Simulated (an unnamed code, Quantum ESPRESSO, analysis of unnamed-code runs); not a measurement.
# Cost and accuracy of the highest mode of the displaced atoms of H_i in ScOF (P2_1/c)

Aim: to see which settings move the highest mode of the displaced atoms of H_i in ScOF (P2_1/c) at charge +1, by how much and at what price.

Plane-wave PAW DFT in the unnamed code at the zone centre of each supercell. After a relaxation a few atoms at the defect (those nearest to its light atom or its centre) are displaced, the others held, and the harmonic modes are solved. Times come from shared hosts of several kinds and count the displaced-atom runs alone. These are calculated values, not measurements.

Starting site of the defect: antibonding, by O. In the base set-up the atom that carries the highest mode (H) ends with O at 1.01, F at 1.47, Sc at 2.03 and Sc at 2.05 Å as nearest neighbours. The structures are local minima reached from one kind of start; other sites or distortions can lie lower, and none is compared here.

## Step 1: Size of the cell

Images of the defect overlap, and the zone centre samples the host's bands coarsely; both fade as cells grow, though unevenly, since the sampling depends on the cell's shape. All at PBEsol, 420 eV.

```tsv
host atoms (repeat)	highest modes (cm⁻¹)	highest lies on	atoms displaced	wall time × threads	note
24 (6.7 Å)	2903, 1516, 913	H25, share 0.93	5	12 s × 4	
48 (8.4 Å)	2975, 1516, 824	H49, share 0.93	5	1.9 min × 4	
96 (10.3 Å)	2944, 1521, 824	H97, share 0.93	5	3.9 min × 4	
144 (10.4 Å)	2928, 1529, 822	H145, share 0.93	5	20 min × 4
```

Over cells of 24 to 144 atoms the highest mode of the displaced atoms lies between 2903 and 2975 cm⁻¹, ends at 2928 and is still moving by 16 cm⁻¹ between the last two steps. It doesn't move in one direction.

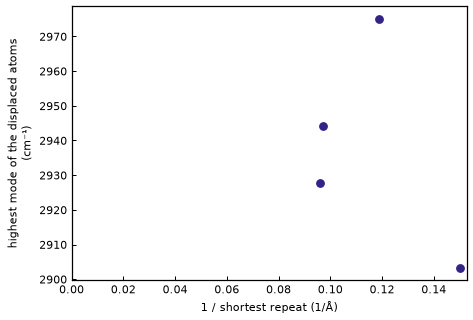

The highest mode of the displaced atoms against the inverse repeat of the cell.

## Step 2: Plane-wave cutoff

The host’s cell is kept, and all else is run anew at each cutoff; differences of energies settle sooner than total energies. 48 host atoms, PBEsol.

```tsv
cutoff (eV)	highest modes (cm⁻¹)	highest lies on	atoms displaced	wall time × threads	note
420	2975, 1516, 824	H49, share 0.93	5	1.9 min × 4	
520	2981, 1514, 824	H49, share 0.93	5	2.1 min × 4	
700	2980, 1515, 824	H49, share 0.93	5	2.1 min × 4
```

Against the cutoff it is within about 10 cm⁻¹ of the last value from 420 eV on. The lowest cutoff compared, 420 eV, is off by 5 cm⁻¹.

## Step 3: Functional

Each functional has its own host cell and relaxed structures. 48 host atoms. r2SCAN runs at 500 eV.

```tsv
functional	highest modes (cm⁻¹)	highest lies on	atoms displaced	wall time × threads	note
LDA	2954, 1526, 853	H49, share 0.93	5	42 s × 4	
PBEsol	2975, 1516, 824	H49, share 0.93	5	1.9 min × 4	
r2SCAN	3315, 1476, 819	H49, share 0.94	5	2 min × 4	grid coarser than the program advises
```

The functionals span 361 cm⁻¹, from LDA (2954) to r2SCAN (3315).

## Step 4: Another program

The same cell of 48 host atoms and the same functional (PBEsol) in Quantum ESPRESSO 7.5, with its own relaxed host cell, other potentials and other cutoffs, and force constants from separate displaced runs.

```tsv
program, potentials	highest modes (cm⁻¹)	highest lies on	atoms displaced	wall time × threads	note
unnamed code, own PAW	2975, 1516, 824	H49, share 0.93	5	1.9 min × 4	
Quantum ESPRESSO, GBRV 1.5 PBEsol, 45 Ry	2999, 1531, 827	H49, share 0.93	5	–
```

The other program lies 23 cm⁻¹ from the unnamed code; potentials, lattice constants, where each relaxation ended and which atoms were displaced all go into that.

## Step 5: Number of displaced atoms

A local mode needs only the atoms that take part in it. 48 host atoms, PBEsol.

```tsv
asked for	highest modes (cm⁻¹)	highest lies on	atoms displaced	wall time × threads	note
1	2876, 1506, 786	H49, share 1.00	1	10 s × 4	
2	2975, 1508, 811	H49, share 0.93	2	19 s × 4	
4	2975, 1512, 818	H49, share 0.93	4	36 s × 4	
5	2975, 1516, 824	H49, share 0.93	5	1.9 min × 4	
8	2975, 1517, 833	H49, share 0.93	8	70 s × 4	
14	2975, 1517, 834	H49, share 0.93	14	2 min × 4
```

Against the number of displaced atoms the highest mode is within about 10 cm⁻¹ of the last value from 2 atoms on. The lower modes can settle later.

## Step 6: Results

* highest mode of the displaced atoms, largest cell compared (144 atoms, PBEsol): 2928 cm⁻¹
* spread over the cutoffs: 6 cm⁻¹
* spread over these functionals: 361 cm⁻¹
* largest distance of the other program from the unnamed code: 23 cm⁻¹

Among the rows shown, the highest mode of the displaced atoms spans, largest first: the local or semilocal functional (361 cm⁻¹), the number of displaced atoms (99 cm⁻¹), the cell (size and shape) (72 cm⁻¹), program and potentials (23 cm⁻¹) and the cutoff (6 cm⁻¹). Each range rests on a few rows, one of which can set it, so near ranges are not ranked by this. Harmonic modes with the far atoms held. The modes aren't set against the host's spectrum here; a mode inside it is discrete only because the far atoms are held. 2 more set-ups of this series ran and are not shown (cutoff 280, cutoff 340): failed, did not pass the tests of state used here, repeated a row, stood alone in its kind, or finished and is held back. With them the ranges can be wider and the order can change.

Wall times in the study that this comes from, which may hold more runs than are used here, on shared hosts:

| program | run | level | formula | atoms | charge | k-mesh | cutoff | hardware | runs | wall time |
| --- | --- | --- | --- | --- | --- | --- | --- | --- | --- | --- |
| unnamed code | SCF | PBEsol | ScOF | 12 to 48 | 0 | 1×1×1 to 6×6×6 | 520 eV | 4 threads of AMD EPYC 7R43 (Zen 3) | 3 | 3.2 to 9.4 s each |
| unnamed code | relaxation of atoms | PBEsol | ScOF; Sc16HO16F16 | 48 to 49 | 0 to +1 | 1×1×1 | 520 eV | 4 threads of AMD EPYC 7R43 (Zen 3) | 4 | 14 to 39 s each |
| unnamed code | SCF, from a saved state | PBEsol | Sc16HO16F16 | 49 | +1 | 1×1×1 | 520 eV | 4 threads of AMD EPYC 7R43 (Zen 3) | 1 | 3.7 s |
| unnamed code | SCF, from a saved state | PBEsol, spin-polarised | Sc16HO16F16 | 49 | 0 | 1×1×1 | 520 eV | 4 threads of AMD EPYC 7R43 (Zen 3) | 1 | 15 s |
| unnamed code | write-host-input (post-processing) | PBEsol | ScOF | 12 | 0 | – | – | 4 threads of AMD EPYC 7R43 (Zen 3) | 1 | 0.43 s |
| unnamed code | SCF and bands | PBEsol | ScOF | 12 | 0 | 6×6×6 | 520 eV | 4 threads of AMD EPYC 7R43 (Zen 3) | 1 | 45 s |
| unnamed code | place-levels (post-processing) | PBEsol | Sc16HO16F16 | 49 | 0 | – | – | 4 threads of AMD EPYC 7R43 (Zen 3) | 1 | 0.23 s |
| unnamed code | phonons of some atoms, from a saved state | PBEsol | Sc16HO16F16 | 49 | +1 | 1×1×1 | 520 eV | 4 threads of AMD EPYC 7R43 (Zen 3) | 1 | 2.1 min |
| unnamed code | cell relaxation | PBEsol | ScOF | 12 | 0 | 6×6×6 | 420 eV | 4 threads of Arm Neoverse V1 | 1 | 70 s |
| unnamed code | DFPT phonons | PBEsol | ScOF | 12 | 0 | 5×5×5 | 420 eV | 4 threads of Arm Neoverse V1 | 1 | 5.1 min |
| unnamed code | relaxation of atoms | PBEsol | Sc16HO16F16; ScOF; Sc32HO32F32 | 24 to 97 | 0 to +1 | 1×1×1 to 2×1×2 | 420 eV | 4 threads of Intel Xeon 6975P-C (Granite Rapids) | 7 | 2.5 to 79 s each |
| unnamed code | write-host-input (post-processing) | PBEsol | ScOF | 12 | 0 | – | – | 4 threads of Intel Xeon 6975P-C (Granite Rapids) | 4 | 0.26 to 0.36 s each |
| unnamed code | SCF, from a saved state | PBEsol | Sc16HO16F16; Sc32HO32F32 | 49 to 97 | +1 | 1×1×1 | 420 eV | 4 threads of Intel Xeon 6975P-C (Granite Rapids) | 2 | 1.7 to 6.6 s each |
| unnamed code | SCF, from a saved state | PBEsol, spin-polarised | Sc16HO16F16; Sc32HO32F32 | 49 to 97 | 0 | 1×1×1 | 420 eV | 4 threads of Intel Xeon 6975P-C (Granite Rapids) | 2 | 6.2 to 31 s each |
| unnamed code | SCF | PBEsol | ScOF | 12 to 96 | 0 | 1×1×1 to 6×6×6 | 420 eV | 4 threads of Intel Xeon 6975P-C (Granite Rapids) | 6 | 0.51 to 5.2 s each |
| unnamed code | SCF and bands | PBEsol | ScOF | 12 | 0 | 6×6×6 | 420 eV | 4 threads of Intel Xeon 6975P-C (Granite Rapids) | 2 | 15 to 17 s each |
| unnamed code | place-levels (post-processing) | PBEsol | Sc16HO16F16; Sc32HO32F32 | 49 to 97 | 0 | – | – | 4 threads of Intel Xeon 6975P-C (Granite Rapids) | 2 | 0.11 to 0.15 s each |
| unnamed code | phonons of some atoms, from a saved state | PBEsol | Sc16HO16F16; Sc32HO32F32 | 49 to 97 | +1 | 1×1×1 | 420 eV | 4 threads of Intel Xeon 6975P-C (Granite Rapids) | 6 | 10 s to 3.9 min each |
| unnamed code | SCF | PBEsol | ScOF | 12 to 48 | 0 | 1×1×1 to 6×6×6 | 420 eV | 4 threads of Arm Neoverse N1 | 2 | 5 to 16 s each |
| unnamed code | relaxation of atoms | PBEsol | ScOF | 48 | 0 | 1×1×1 | 420 eV | 4 threads of Arm Neoverse N1 | 1 | 24 s |
| unnamed code | relaxation of atoms | PBEsol | Sc16HO16F16; ScOF | 48 to 49 | 0 to +1 | 1×1×1 | 420 eV | 4 threads of Intel Xeon Platinum 8259CL at 2.50GHz (Skylake/Cascade Lake) | 2 | 19 to 42 s each |
| unnamed code | write-host-input (post-processing) | PBEsol | ScOF | 12 | 0 | – | – | 4 threads of Intel Xeon Platinum 8259CL at 2.50GHz (Skylake/Cascade Lake) | 2 | 0.8 to 0.86 s each |
| unnamed code | SCF, from a saved state | PBEsol | Sc16HO16F16 | 49 | +1 | 1×1×1 | 420 eV | 4 threads of Intel Xeon Platinum 8259CL at 2.50GHz (Skylake/Cascade Lake) | 1 | 4.9 s |
| unnamed code | SCF, from a saved state | PBEsol, spin-polarised | Sc16HO16F16 | 49 | 0 | 1×1×1 | 420 eV | 4 threads of Intel Xeon Platinum 8259CL at 2.50GHz (Skylake/Cascade Lake) | 1 | 17 s |
| unnamed code | SCF | PBEsol | ScOF | 48 | 0 | 1×1×1 | 420 eV | 4 threads of Intel Xeon Platinum 8259CL at 2.50GHz (Skylake/Cascade Lake) | 1 | 6.9 s |
| unnamed code | SCF and bands | PBEsol | ScOF | 12 | 0 | 6×6×6 | 420 eV | 4 threads of Intel Xeon Platinum 8259CL at 2.50GHz (Skylake/Cascade Lake) | 1 | 33 s |
| unnamed code | place-levels (post-processing) | PBEsol | Sc16HO16F16 | 49 | 0 | – | – | 4 threads of Intel Xeon Platinum 8259CL at 2.50GHz (Skylake/Cascade Lake) | 1 | 0.24 s |
| unnamed code | phonons of some atoms, from a saved state | PBEsol | Sc16HO16F16 | 49 | +1 | 1×1×1 | 420 eV | 4 threads of Intel Xeon Platinum 8259CL at 2.50GHz (Skylake/Cascade Lake) | 1 | 1.9 min |
| unnamed code | relaxation of atoms | PBEsol | Sc8HO8F8; ScOF | 24 to 25 | 0 to +1 | 1×1×1 | 420 eV | 4 threads of AMD EPYC 9R45 (Zen 5) | 2 | 1.9 to 5 s each |
| unnamed code | write-host-input (post-processing) | PBEsol | ScOF | 12 | 0 | – | – | 4 threads of AMD EPYC 9R45 (Zen 5) | 2 | 0.18 to 0.21 s each |
| unnamed code | SCF, from a saved state | PBEsol | Sc8HO8F8 | 25 | +1 | 1×1×1 | 420 eV | 4 threads of AMD EPYC 9R45 (Zen 5) | 1 | 0.52 s |
| unnamed code | SCF, from a saved state | PBEsol, spin-polarised | Sc8HO8F8 | 25 | 0 | 1×1×1 | 420 eV | 4 threads of AMD EPYC 9R45 (Zen 5) | 1 | 1.4 s |
| unnamed code | SCF | PBEsol | ScOF | 24 | 0 | 1×1×1 | 420 eV | 4 threads of AMD EPYC 9R45 (Zen 5) | 1 | 0.56 s |
| unnamed code | SCF and bands | PBEsol | ScOF | 12 | 0 | 6×6×6 | 420 eV | 4 threads of AMD EPYC 9R45 (Zen 5) | 1 | 9.6 s |
| unnamed code | place-levels (post-processing) | PBEsol | Sc8HO8F8 | 25 | 0 | – | – | 4 threads of AMD EPYC 9R45 (Zen 5) | 1 | 0.08 s |
| unnamed code | phonons of some atoms, from a saved state | PBEsol | Sc8HO8F8 | 25 | +1 | 1×1×1 | 420 eV | 4 threads of AMD EPYC 9R45 (Zen 5) | 1 | 12 s |
| unnamed code | SCF | PBEsol | ScOF | 12 to 48 | 0 | 1×1×1 to 6×6×6 | 700 eV | 4 threads of Intel Xeon Platinum 8488C (Sapphire Rapids) | 3 | 3.5 to 11 s each |
| unnamed code | relaxation of atoms | PBEsol | ScOF; Sc16HO16F16 | 48 to 49 | 0 to +1 | 1×1×1 | 700 eV | 4 threads of Intel Xeon Platinum 8488C (Sapphire Rapids) | 4 | 11 to 38 s each |
| unnamed code | write-host-input (post-processing) | PBEsol | ScOF | 12 | 0 | – | – | 4 threads of Intel Xeon Platinum 8488C (Sapphire Rapids) | 2 | 0.34 to 0.4 s each |
| unnamed code | SCF, from a saved state | PBEsol | Sc16HO16F16 | 49 | +1 | 1×1×1 | 700 eV | 4 threads of Intel Xeon Platinum 8488C (Sapphire Rapids) | 1 | 4 s |
| unnamed code | SCF, from a saved state | PBEsol, spin-polarised | Sc16HO16F16 | 49 | 0 | 1×1×1 | 700 eV | 4 threads of Intel Xeon Platinum 8488C (Sapphire Rapids) | 1 | 15 s |
| unnamed code | SCF and bands | PBEsol | ScOF | 12 | 0 | 6×6×6 | 700 eV | 4 threads of Intel Xeon Platinum 8488C (Sapphire Rapids) | 1 | 48 s |
| unnamed code | place-levels (post-processing) | PBEsol | Sc16HO16F16 | 49 | 0 | – | – | 4 threads of Intel Xeon Platinum 8488C (Sapphire Rapids) | 1 | 0.15 s |
| unnamed code | phonons of some atoms, from a saved state | PBEsol | Sc16HO16F16 | 49 | +1 | 1×1×1 | 700 eV | 4 threads of Intel Xeon Platinum 8488C (Sapphire Rapids) | 1 | 2.1 min |
| unnamed code | relaxation of atoms | r2SCAN | Sc16HO16F16; ScOF | 48 to 49 | 0 to +1 | 1×1×1 | 500 eV | 4 threads of Intel Xeon Platinum 8488C (Sapphire Rapids) | 2 | 19 to 49 s each |
| unnamed code | write-host-input (post-processing) | r2SCAN | ScOF | 12 | 0 | – | – | 4 threads of Intel Xeon Platinum 8488C (Sapphire Rapids) | 1 | 0.46 s |
| unnamed code | SCF, from a saved state | r2SCAN | Sc16HO16F16 | 49 | +1 | 1×1×1 | 500 eV | 4 threads of Intel Xeon Platinum 8488C (Sapphire Rapids) | 1 | 3.5 s |
| unnamed code | SCF, from a saved state | r2SCAN, spin-polarised | Sc16HO16F16 | 49 | 0 | 1×1×1 | 500 eV | 4 threads of Intel Xeon Platinum 8488C (Sapphire Rapids) | 1 | 20 s |
| unnamed code | SCF | r2SCAN | ScOF | 48 | 0 | 1×1×1 | 500 eV | 4 threads of Intel Xeon Platinum 8488C (Sapphire Rapids) | 1 | 5.8 s |
| unnamed code | SCF and bands | r2SCAN | ScOF | 12 | 0 | 6×6×6 | 500 eV | 4 threads of Intel Xeon Platinum 8488C (Sapphire Rapids) | 1 | 36 s |
| unnamed code | place-levels (post-processing) | r2SCAN | Sc16HO16F16 | 49 | 0 | – | – | 4 threads of Intel Xeon Platinum 8488C (Sapphire Rapids) | 1 | 0.15 s |
| unnamed code | DFPT phonons | PBEsol | ScOF | 12 | 0 | 5×5×5 | 420 eV | 4 threads of Intel Xeon Platinum 8488C (Sapphire Rapids) | 1 | 2.8 min |
| unnamed code | phonons of some atoms, from a saved state | r2SCAN | Sc16HO16F16 | 49 | +1 | 1×1×1 | 500 eV | 4 threads of Intel Xeon Platinum 8488C (Sapphire Rapids) | 1 | 2 min |
| unnamed code | cell relaxation | r2SCAN | ScOF | 12 | 0 | 6×6×6 | 500 eV | 4 threads of Intel Xeon Platinum 8259CL at 2.50GHz (Skylake/Cascade Lake) | 1 | 86 s |
| unnamed code | SCF | r2SCAN | ScOF | 12 to 48 | 0 | 1×1×1 to 6×6×6 | 500 eV | 4 threads of Intel Xeon Platinum 8259CL at 2.50GHz (Skylake/Cascade Lake) | 2 | 5.5 to 15 s each |
| unnamed code | relaxation of atoms | r2SCAN | ScOF | 48 | 0 | 1×1×1 | 500 eV | 4 threads of Intel Xeon Platinum 8259CL at 2.50GHz (Skylake/Cascade Lake) | 1 | 23 s |
| unnamed code | relaxation of atoms | PBEsol | Sc48HO48F48; ScOF | 36 to 145 | 0 to +1 | 1×1×1 to 1×2×2 | 420 eV | 4 threads of Arm Neoverse V2 | 2 | 11 s to 10 min each |
| unnamed code | write-host-input (post-processing) | PBEsol | ScOF | 12 | 0 | – | – | 4 threads of Arm Neoverse V2 | 2 | 0.39 to 0.45 s each |
| unnamed code | SCF, from a saved state | PBEsol | Sc48HO48F48 | 145 | +1 | 1×1×1 | 420 eV | 4 threads of Arm Neoverse V2 | 1 | 35 s |
| unnamed code | SCF, from a saved state | PBEsol, spin-polarised | Sc48HO48F48 | 145 | 0 | 1×1×1 | 420 eV | 4 threads of Arm Neoverse V2 | 1 | 2.2 min |
| unnamed code | SCF | PBEsol | ScOF | 36 | 0 | 1×2×2 | 420 eV | 4 threads of Arm Neoverse V2 | 1 | 8.4 s |
| unnamed code | SCF and bands | PBEsol | ScOF | 12 | 0 | 6×6×6 | 420 eV | 4 threads of Arm Neoverse V2 | 1 | 31 s |
| unnamed code | place-levels (post-processing) | PBEsol | Sc48HO48F48 | 145 | 0 | – | – | 4 threads of Arm Neoverse V2 | 1 | 0.21 s |
| unnamed code | DFPT phonons | PBEsol | ScOF | 12 | 0 | 5×5×5 | 420 eV | 4 threads of Arm Neoverse V2 | 1 | 4.3 min |
| unnamed code | phonons of some atoms, from a saved state | PBEsol | Sc48HO48F48 | 145 | +1 | 1×1×1 | 420 eV | 4 threads of Arm Neoverse V2 | 1 | 20 min |
| unnamed code | SCF | PBEsol | ScOF | 12 to 144 | 0 | 1×1×1 to 6×6×6 | 420 eV | 4 threads of Arm Neoverse V1 | 2 | 9.7 to 36 s each |
| unnamed code | relaxation of atoms | PBEsol | ScOF | 144 | 0 | 1×1×1 | 420 eV | 4 threads of Arm Neoverse V1 | 1 | 2.8 min |
| unnamed code | relaxation of atoms | LDA | Sc16HO16F16; ScOF | 48 to 49 | 0 to +1 | 1×1×1 | 420 eV | 4 threads of Intel Xeon 6975P-C (Granite Rapids) | 2 | 8.2 to 17 s each |
| unnamed code | write-host-input (post-processing) | LDA | ScOF | 12 | 0 | – | – | 4 threads of Intel Xeon 6975P-C (Granite Rapids) | 2 | 0.27 to 0.32 s each |
| unnamed code | SCF | LDA | Sc16HO16F16; ScOF | 48 to 49 | 0 to +1 | 1×1×1 | 420 eV | 4 threads of Intel Xeon 6975P-C (Granite Rapids) | 2 | 2.5 to 3.1 s each |
| unnamed code | SCF | LDA, spin-polarised | Sc16HO16F16 | 49 | 0 | 1×1×1 | 420 eV | 4 threads of Intel Xeon 6975P-C (Granite Rapids) | 1 | 8.2 s |
| unnamed code | SCF and bands | LDA | ScOF | 12 | 0 | 6×6×6 | 420 eV | 4 threads of Intel Xeon 6975P-C (Granite Rapids) | 1 | 16 s |
| unnamed code | place-levels (post-processing) | LDA | Sc16HO16F16 | 49 | 0 | – | – | 4 threads of Intel Xeon 6975P-C (Granite Rapids) | 1 | 0.12 s |
| unnamed code | DFPT phonons | LDA | ScOF | 12 | 0 | 5×5×5 | 420 eV | 4 threads of Intel Xeon 6975P-C (Granite Rapids) | 1 | 2.2 min |
| unnamed code | phonons of some atoms, from a saved state | LDA | Sc16HO16F16 | 49 | +1 | 1×1×1 | 420 eV | 4 threads of Intel Xeon 6975P-C (Granite Rapids) | 1 | 42 s |
| unnamed code | cell relaxation | LDA | ScOF | 12 | 0 | 6×6×6 | 420 eV | 4 threads of Intel Xeon Platinum 8488C (Sapphire Rapids) | 1 | 47 s |
| unnamed code | SCF | LDA | ScOF | 12 to 48 | 0 | 1×1×1 to 6×6×6 | 420 eV | 4 threads of Intel Xeon Platinum 8488C (Sapphire Rapids) | 2 | 1.9 to 5.5 s each |
| unnamed code | relaxation of atoms | LDA | ScOF | 48 | 0 | 1×1×1 | 420 eV | 4 threads of Intel Xeon Platinum 8488C (Sapphire Rapids) | 1 | 9.4 s |

Each time is that of one step. Some steps read the files of earlier runs, which need not all be listed here.

[Logs are printed without paths, hosts, clocks, repeated set-up lines and the standing remarks that a program may print on its own settings, such as how far it seeks lower states.]

[Hosts, paths, dates, database ids (printed as entryN), source tags and the programs' standing remarks are cut or masked in the printed files.]
